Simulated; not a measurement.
# NaHF₂: zone-centre modes as displacements

NaHF₂ (space group R3̄m, No. 166). The arrows show how the atoms move in one of the vibrations at the zone centre; half a period later all arrows turn round. Modes computed with PBEsol by linear response, at the computed lattice constants.

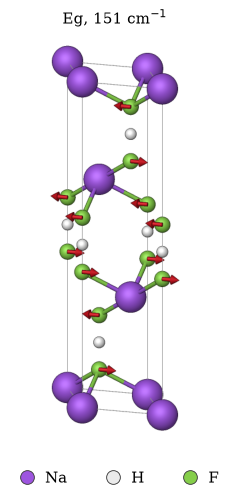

The Eg mode at 151 cm⁻¹ is twofold, so the motion can also point elsewhere; in it the Na atom and the H atom stay at rest and the F atoms move. It absorbs no infrared light.

Cost of the run (DFPT phonons, PBEsol, NaHF2, 4 atoms, k-mesh 9×9×9, cutoff 420 eV): 2.6 min of wall time on 2 threads of Arm Neoverse N1, shared host.
